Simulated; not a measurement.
# Lattice dynamics of LuPd3 (Pm-3m), part 2 of 2

Wanted: phonon frequencies of LuPd3 (Pm-3m) and what follows from them.

DFT PBEsol, scalar-relativistic, plane waves, PAW.

So far. Step 3 (Relaxing to small forces for the phonons): The forces vanish by symmetry and the pressure is 0.000 GPa, within the tolerances set. The cell now holds 16.22 Å³/atom. The relaxed cell has a = 4.018 Å (conventional setting).

## (4) Linear response at the zone centre

The zone centre comes first: it holds the modes that light can see, as far as symmetry allows. No field response is asked, since the mesh shows no gap.

File input.yaml:

```yaml
crystal:
  lattice:
    - [4.0179002458, 0.0, 0.0]
    - [0.0, 4.0179002458, 0.0]
    - [0.0, 0.0, 4.0179002458]
  atoms:
    - { symbol: Lu, position: [0.0, 0.0, 0.0] }
    - { symbol: Pd, position: [0.0, 0.5, 0.5] }
    - { symbol: Pd, position: [0.5, 0.0, 0.5] }
    - { symbol: Pd, position: [0.5, 0.5, 0.0] }
kpoints:
  mp_grid: { grid: [12, 12, 12] }
hamiltonian:
  xc: pbesol
scf:
  occupations: { method: methfessel_paxton, width: 0.2 }
output:
  eigenvalues: true
phonons:
  method: dfpt
```

The run is started by

```console
$ dft run input.yaml --threads 8 --pin off --max-ram 14336MiB --backend cpu --events-out ev --progress --plain --runs-dir out
```

Numbers of over 12 decimals in the logs are rounded to 6 here.

The program printed:

```text
zone centre: on kpoints.mp_grid the ground state, and the responses unless they are solved on pairs of k-points, stand on 343 of the mesh's 1728 k-points, reduced under 8 symmetry operations, with k and −k counted as one. Each operation leaves every solved displacement unchanged or reverses it
[...]
Crystal: 4 atoms, lattice volume = 64.863 Å³
Basis set: ecut = 420 eV, 1309 PW (Γ), exchange–correlation on 54×54×54 points (8 copies of the dense FFT grid, shifted against one another)
Bands: 48, of which v1, the nominal top of the filled ones, is band 40 counted from 1 (39 counted from 0)
Symmetry: 48 space group operations
k-points: 343 of 1728 (irreducible under 8 space group operations)
[...]
SCF iter   1: F=—  HF=-35335.008385 eV  |F-HF|=—  |Δ(HF+E_count)|=         —  Δρ=1.20e-2  dr2=1.16e-1  ethr=1.77e-3  ⟨swp⟩=6.0  Hψ=69609  notcnv=0
[...]
SCF iter  12: F=-35334.985671 eV  HF=-35334.985671 eV  |F-HF|=1.46e-11  |Δ(HF+E_count)|=    0.00e0  S|Δr|=    0.00e0  Δρ=5.13e-8  dr2=1.29e-12  ethr=1.00e-12  ⟨swp⟩=13.3  Hψ=112317  notcnv=0
SCF 1 converged in 12 iterations: F = -35334.985671 eV  dr2 = 1.29e-12
[...]
DFPT response loops at Γ: preconditioner auto → Kerker (q_TF=auto, 2.819 Å⁻¹) (partly filled bands, converged f_vac=0.000); β = 1.00, the filter's whole step (`scf.mixing.beta` (0.50) is not read by the response loops under this deck's `scf.mixing.preconditioner`; to damp them name `kerker` or `kerker_dos`, under which they read `scf.mixing.beta`, and type it under 1.00, their step now; both keys bind the ground state too); Broyden in place of MSR1
SCF converged after 12 iterations
[...]
Free energy (F): -35334.985671 eV
[...]
Internal energy: -35334.982347 eV  (E = F + TS)
E sigma→0 (E₀):  -35334.984840 eV
Entropy (-TS):   -0.003324 eV (-0.831 meV/atom)
Fermi energy:    19.498363 eV
[...]
--- Band table (eV; the first three rows and the last of 343) ---
  k-point 0: bands = [... 36 lower, 19.6062, 19.6062, 19.6062, 23.1093, 23.1093, 23.1093, 23.6828, 23.6828, ... 4 higher]
  k-point 1: bands = [... 36 lower, 19.4475, 19.4475, 19.6064, 22.4205, 23.1207, 23.1207, 23.6312, 24.0844, ... 4 higher]
  k-point 2: bands = [... 36 lower, 19.0450, 19.0450, 19.6067, 21.3479, 23.0544, 23.0544, 23.4860, 24.3813, ... 4 higher]
  k-point 342: bands = [... 36 lower, 19.2718, 19.2718, 20.3644, 21.1193, 21.1193, 21.1193, 22.6092, 22.6092, ... 4 higher]
--- Phonons (Γ-DFPT): 3 representative perturbations + reference, on 343 of 1728 k-points (Σ response iterations 9) ---
  k mesh reduced under 8 symmetry operations, with k and −k counted as one. Each operation leaves every solved displacement unchanged or reverses it
  ASR residual: 1.116e-4 → 0.000e0 eV/Å²; symmetrization residual: 2.054e-5 eV/Å²
  ASR residual per site (eV/Å²): 1.00e-4 1.12e-4 1.12e-4 1.12e-4
  Γ frequencies (cm⁻¹): 0.00 0.00 0.00 115.50 115.50 115.50 139.34 139.34 139.34 183.01 183.01 183.01
  non-analytic LO–TO correction: not included (Born effective charges unavailable; polar crystals: no LO–TO splitting at Γ)
```

Run time: 68 s. Hardware: 8 threads of Arm Neoverse V1, shared host; peak memory 3.1 GiB; 8.3 min of CPU time.

This step gave:

| Property | Result |
| --- | --- |
| sum-rule residual before enforcement | 1.12e-4 eV/Å² |
| point group | m-3m |
| highest optical mode at the zone centre (no LO-TO term) | 183.0 cm⁻¹ |
| lowest optical zone-centre mode | 115.5 cm⁻¹ |

Patterns of degenerate modes are one choice out of their space. The modes at Γ (shares of kinetic energy by element, %):

```
mode  frequency (cm⁻¹)  symmetry  Lu %  Pd %
   1               0.0  acoustic    35    65
   2               0.0  acoustic    35    65
   3               0.0  acoustic    35    65
   4             115.5       T1u    52    48
   5             115.5       T1u    52    48
   6             115.5       T1u    52    48
   7             139.3       T2u     0   100
   8             139.3       T2u     0   100
   9             139.3       T2u     0   100
  10             183.0       T1u    13    87
  11             183.0       T1u    13    87
  12             183.0       T1u    13    87
```

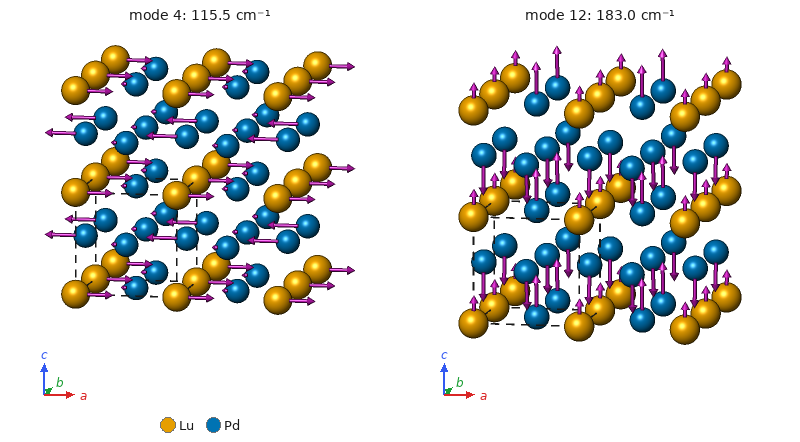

Displacement patterns of modes 4 and 12 at Γ; arrows are exaggerated. 2×2×2 cells are drawn. Some periodic images of atoms are drawn too.

Before it was imposed, the acoustic sum rule was missed by 1.1e-4 eV/Å². Small misses are needed for a sound result but don't prove that mesh and cutoff are converged. The lowest optical mode is real, 116 cm⁻¹.

## (5) The dispersion

Stability and thermal properties need the whole zone. Linear response on a 2×2×2 q mesh gives force constants as far as a supercell of that size would.

Changes to input.yaml since step 4:

```diff
@@ -20 +20,8 @@
   method: dfpt
+  qmesh: [2, 2, 2]
+  temperatures: { t_max: 1000, t_step: 50 }
+  qpath:
+    path:
+      - [[0.0, 0.0, 0.0], [0.0, 0.5, 0.0], [0.5, 0.5, 0.0], [0.0, 0.0, 0.0], [0.5, 0.5, 0.5], [0.0, 0.5, 0.0]]
+      - [[0.5, 0.5, 0.5], [0.5, 0.5, 0.0]]
+    npoints: 10
```

The program printed:

```text
[...]
Crystal: 4 atoms, lattice volume = 64.863 Å³
Basis set: ecut = 420 eV, 1309 PW (Γ), exchange–correlation on 54×54×54 points (8 copies of the dense FFT grid, shifted against one another)
Bands: 48, of which v1, the nominal top of the filled ones, is band 40 counted from 1 (39 counted from 0)
Symmetry: 48 space group operations
k-points: 84 of 1728
[...]
SCF iter   1: F=—  HF=-35335.008527 eV  |F-HF|=—  |Δ(HF+E_count)|=         —  Δρ=1.20e-2  dr2=1.16e-1  ethr=1.77e-3  ⟨swp⟩=6.0  Hψ=16928  notcnv=0
[...]
SCF iter  12: F=-35334.985671 eV  HF=-35334.985671 eV  |F-HF|=7.28e-12  |Δ(HF+E_count)|=    0.00e0  S|Δr|=    0.00e0  Δρ=4.86e-8  dr2=1.27e-12  ethr=1.00e-12  ⟨swp⟩=13.2  Hψ=27381  notcnv=0
SCF 1 converged in 12 iterations: F = -35334.985671 eV  dr2 = 1.27e-12
[...]
phonons: the bands overlap, so this run is a metal and interpolates without the dipole-dipole term. If the crystal is really an insulator or semiconductor, its LO-TO splitting is missing
NSCF: frozen V_eff on 84 k-points
WARN: eigensolver did not converge (k=0): 1 band(s) unlocked after 20 sweeps at ethr=1.56e-12 eV (storage-precision floor; scheduled 1.00e-12 eV) (lowest unlocked band 47, counted from 0; max residual 5.87e-2 eV among the unlocked bands, 5.87e-2 eV over every band; other slots of this pass that fall short are told together in one closing line; warning suppressed until the next SCF loop or pass starts)
WARN: eigensolver did not converge in 4 slots of this pass, the one above among them; of largest residual over every band (k=0): 1 band(s) unlocked (lowest unlocked band 47, counted from 0; max residual 5.87e-2 eV among the unlocked bands, 5.87e-2 eV over every band); of lowest unlocked band (k=0): band 47
[...]
DFPT response loops at q = (0, 0, 0) (fractional): preconditioner auto → Kerker (q_TF=auto, 2.819 Å⁻¹) (partly filled bands, converged f_vac=0.000); β = 1.00, the filter's whole step (`scf.mixing.beta` (0.50) is not read by the response loops under this deck's `scf.mixing.preconditioner`; to damp them name `kerker` or `kerker_dos`, under which they read `scf.mixing.beta`, and type it under 1.00, their step now; both keys bind the ground state too); Broyden in place of MSR1
[...]
SCF converged after 12 iterations
[...]
Free energy (F): -35334.985671 eV
[...]
Internal energy: -35334.982347 eV  (E = F + TS)
E sigma→0 (E₀):  -35334.984840 eV
Entropy (-TS):   -0.003324 eV (-0.831 meV/atom)
Fermi energy:    19.498363 eV
[...]
--- Band table (eV; the first three rows and the last of 84) ---
  k-point 0: bands = [... 36 lower, 19.6062, 19.6062, 19.6062, 23.1093, 23.1093, 23.1093, 23.6828, 23.6828, ... 4 higher]
  k-point 1: bands = [... 36 lower, 19.4475, 19.4475, 19.6064, 22.4205, 23.1207, 23.1207, 23.6312, 24.0844, ... 4 higher]
  k-point 2: bands = [... 36 lower, 19.0450, 19.0450, 19.6067, 21.3479, 23.0544, 23.0544, 23.4860, 24.3813, ... 4 higher]
  k-point 83: bands = [... 36 lower, 19.2718, 19.2718, 20.3644, 21.1193, 21.1193, 21.1193, 22.6092, 22.6092, ... 4 higher]
--- Phonons (Γ-DFPT): 3 representative perturbations + reference (Σ response iterations 9) ---
  ASR residual: 1.193e-4 → 0.000e0 eV/Å²; symmetrization residual: 1.989e-5 eV/Å²
  ASR residual per site (eV/Å²): 9.75e-5 1.19e-4 1.19e-4 1.19e-4
[...]
--- Phonons (arbitrary-q DFPT): 4 irreducible q on the 2×2×2 mesh ---
  q = [0.0000, 0.0000, 0.0000] (star 1, of the zone-centre solve; hermiticity 5.37e-6, symmetrization 1.85e-11): -0.00 -0.00 -0.00 115.50 115.50 115.50 139.34 139.34 139.34 183.01 183.01 183.01
  q = [0.0000, 0.0000, -0.5000] (star 3, 7 solved perturbations in 2107 linear systems a pass and spin channel, the states on 343 of 1728 k-point pairs; hermiticity 5.00e-6, symmetrization 3.76e-12): 83.87 83.87 101.07 101.07 122.15 134.33 140.76 148.23 150.26 150.26 164.78 164.78
[...]
sum rule: each row above includes the acoustic sum rule's correction from the zone centre's row sums; it moved no ω² by more than (0.55 cm⁻¹)²
  mesh force constants: q→R imaginary residual 1.53e-17; ASR residual 1.193e-4 → 0.000e0 eV/Å²; symmetrization residual 1.332e-14 eV/Å²
  interpolated dispersion: 62 rows × 12 modes
  density of states and harmonic sums: on the 16×16×16 q-mesh, interpolated from the force constants of a 2×2×2 supercell (no non-analytic term)
  largest difference from the sums on the solved wave vectors: F 9.11e-2 eV, S 1.23e-4 and C_V 3.23e-5 eV/K
  zero-point energy: 0.093916 eV/cell   skipped modes (ω ≤ 0): 3   left out of the sums: 6.10e-5 of the cell's modes: C_V's classical limit lies that fraction below 3 k_B per atom; for a crystal, a wire or a layer, F and S can be off by more, and a phonons.interpolated_qmesh denser along its periods is the remedy for the sampling
```

Run time: 5 min. Hardware: 8 threads; peak memory 2.8 GiB.

This step gave:

* sum-rule residual before enforcement: 1.19e-4 eV/Å²
* lowest frequency on the path: 0 cm⁻¹
* highest frequency on the path or at a solved wavevector: 194.9 cm⁻¹
* mean frequency: 126.2 cm⁻¹
* Debye temperature (second moment): 244 K
* logarithmic mean frequency: 120.5 cm⁻¹
* lowest mode on the q mesh (acoustic modes at Γ apart): 75.39 cm⁻¹
* zero-point energy per atom: 23.48 meV
* heat capacity at 300 K: 24.14 J/(mol atoms K)
* vibrational entropy at 300 K: 39.02 J/(mol atoms K)

Frequencies (cm⁻¹) solved at each irreducible wavevector; negative means imaginary. Frequencies by wavevector, by row:

```
q in reciprocal lattice units  star  mode 1  mode 2  mode 3  mode 4  mode 10  mode 11  mode 12
                        0 0 0     1       0       0       0   115.5      183      183      183
                     0 0 -0.5     3    83.9    83.9   101.1   101.1    150.3    164.8    164.8
                  0 -0.5 -0.5     3    87.6    89.1    89.1   102.7    158.4    168.8    173.1
               -0.5 -0.5 -0.5     1    75.4    75.4    75.4    85.2    185.7    185.7    194.9
```

Interpolated from a 2×2×2 q mesh, rough between the solved points. The phonon branches at the labelled points (cm⁻¹):

```
    point  branch 1  branch 2  branch 3  branch 4  branch 9  branch 10  branch 11  branch 12
        Γ         0         0         0       116       139        183        183        183
        X        84        84       101       101       150        150        165        165
        M        88        89        89       103       158        158        169        173
        Γ         0         0         0       116       139        183        183        183
        R        75        75        75        85       186        186        186        195
        X        84        84       101       101       150        150        165        165
jump to R        75        75        75        85       186        186        186        195
        M        88        89        89       103       158        158        169        173
```

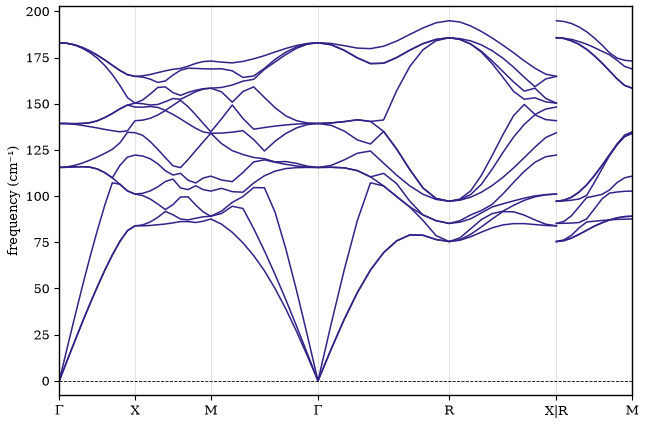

Phonon branches along the path.

The phonon density of states has structure finer than the step of the table below, so its rows give means over 10 cm⁻¹, whole bins alone (the curve runs from 1 to 195 cm⁻¹). Peaks (cm⁻¹: height): 83.0: 0.118, 103.0: 0.159, 115.0: 0.196, 139.0: 0.130, 153.0: 0.0822, 171.0: 0.185.

Tetrahedra on a 16×16×16 mesh, mean over bins of 2 cm-1. Interpolated from a 2×2×2 q mesh, rough between the solved points. The phonon density of states by wavenumber; means over each step:

```
wavenumber (cm⁻¹)  phonon density of states (1/cm⁻¹/cell)
               10                                  2.2e-4
               20                                 0.00129
               30                                 0.00320
               40                                 0.00624
               50                                  0.0110
               60                                  0.0189
               70                                  0.0337
               80                                  0.0912
               90                                  0.0826
              100                                   0.125
              110                                   0.145
              120                                   0.107
              130                                  0.0756
              140                                  0.0945
              150                                  0.0675
              160                                  0.0687
              170                                   0.156
              180                                   0.101
              190                                  0.0106
```

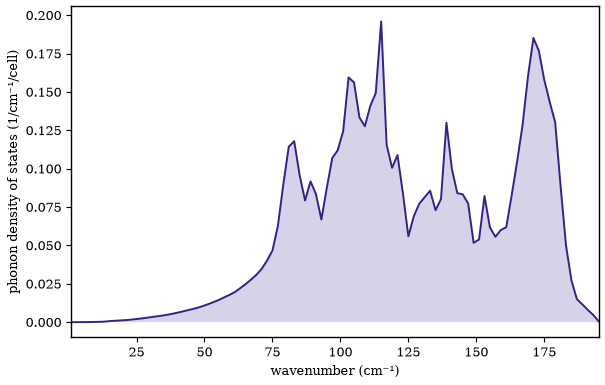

Phonon density of states, plotted against wavenumber.

The partial phonon density of states has structure finer than the step of the table below, so its rows give means over 10 cm⁻¹, whole bins alone (the curve runs from -10 to 210 cm⁻¹). Peaks (cm⁻¹: height): Lu 82.8: 0.0615, 114.7: 0.0518, 170.1: 0.0230; Pd 114.7: 0.105, 139.6: 0.100, 171.5: 0.151.

Phonopy on the run's constants, 15x15x15 mesh, Gaussian sigma 2.0 cm-1. Interpolated from a 2×2×2 q mesh, rough between the solved points. Partial phonon density of states against wavenumber; means over each step; values in 1/cm⁻¹/cell:

```
wavenumber (cm⁻¹)       Lu       Pd
                0   3.0e-5   5.7e-5
               10   9.7e-5   1.7e-4
               20   5.0e-4   9.1e-4
               30  0.00132  0.00234
               40  0.00231  0.00399
               50  0.00399  0.00668
               60  0.00707   0.0112
               70   0.0149   0.0205
               80   0.0471   0.0403
               90   0.0405   0.0471
              100   0.0426   0.0776
              110   0.0485   0.0975
              120   0.0268   0.0816
              130  0.00557   0.0695
              140  0.00807   0.0859
              150  0.00789   0.0605
              160   0.0117   0.0599
              170   0.0205    0.131
              180   0.0101   0.0915
              190   5.2e-4   0.0121
              200        0   3.0e-4
```

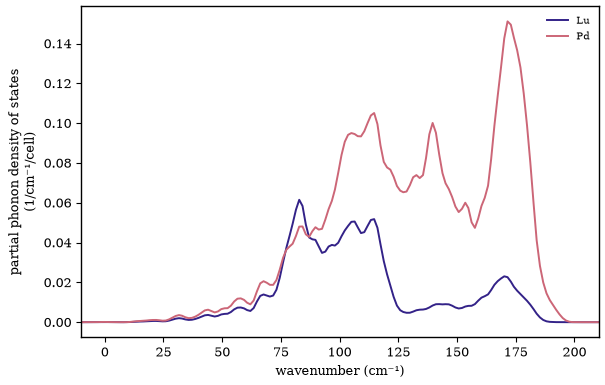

Partial phonon density of states, plotted against wavenumber.

Harmonic thermodynamic functions per atom, from the density of states. Interpolated from a 2×2×2 q mesh, rough between the solved points. Thermodynamic functions, by row:

```
T (K)  F_vib (meV/atom)  S (J/mol-atom/K)  C_V (J/mol-atom/K)
    0             23.48                 0                   0
   50             22.87              4.36               9.847
  100             17.94             14.54               18.92
  200             -5.47              29.4               23.19
  300            -41.23             39.02               24.14
  400            -85.46             46.02               24.48
  500            -136.1              51.5               24.65
  600            -191.9                56               24.74
  700            -251.9             59.82               24.79
  800            -315.7             63.13               24.83
  900            -382.7             66.06               24.85
 1000            -452.5             68.68               24.87
```

Harmonic mean-square displacement, third of the trace. Interpolated from a 2×2×2 q mesh, rough between the solved points. Mean square displacements, by row:

```
T (K)  Lu1 U_eq (Å²)  Pd2 U_eq (Å²)  Pd3 U_eq (Å²)  Pd4 U_eq (Å²)
    0        9.90e-4        0.00132        0.00132        0.00132
  100        0.00183        0.00214        0.00214        0.00214
  300        0.00491        0.00546        0.00546        0.00546
  600        0.00971        0.01073        0.01073        0.01073
```

Symmetry leaves 4 wavevectors to solve. The lowest mode among them, the acoustic zeros apart, lies at q = (-0.5, -0.5, -0.5) and is real, 75.4 cm⁻¹.

## (6) What came out

| Quantity | Value |
| --- | --- |
| space group after relaxation (within 0.01 Å) | Pm-3m |
| volume per atom | 16.2 Å³ |
| electronic character | no gap on this mesh |
| highest optical mode at the zone centre (no LO-TO term) | 183 cm⁻¹ |
| lowest optical zone-centre mode | 116 cm⁻¹ |
| lowest mode on the q mesh (acoustic modes at Γ apart) | 75.4 cm⁻¹ |
| highest frequency on the path or at a solved wavevector | 195 cm⁻¹ |
| zero-point energy per atom | 23.5 meV |
| heat capacity at 300 K | 24.1 J/(mol atoms K) |
| vibrational entropy at 300 K | 39.0 J/(mol atoms K) |
| Debye temperature (second moment) | 244 K |
| imaginary modes on the 2×2×2 q mesh | none |

In words: The structure is a minimum as far as tested: no mode is imaginary at the 4 irreducible wavevectors of the 2×2×2 mesh, and the softest away from the acoustic zeros lies at 75 cm⁻¹. The optical modes at Γ span 116 to 183 cm⁻¹. The highest mode in this list at Γ, 183.0 cm⁻¹, is mostly motion of Pd (87 % of the kinetic energy). The q mesh stands for a supercell only 8.0 Å across, so branches between the solved wavevectors are rough. With no gap, or one that is small against the smearing, the frequencies hang on the k mesh and the smearing, most of all near Kohn anomalies. The phonon runs are without spin polarisation, although the cell has an odd electron count. Spin-orbit coupling is left out, which can matter for the heavy elements here. A phonon run warned that its eigensolver left some bands unconverged in a pass. These are harmonic frequencies at zero temperature: anharmonic shifts, linewidths and thermal expansion are left out.

[Logs are printed without paths, hosts, clocks, repeated set-up lines and the standing remarks that a program may print on its own settings, such as how far it seeks lower states.]

[Hosts, paths, dates, database ids (printed as entryN), source tags and the programs' standing remarks are cut or masked in the printed files.]
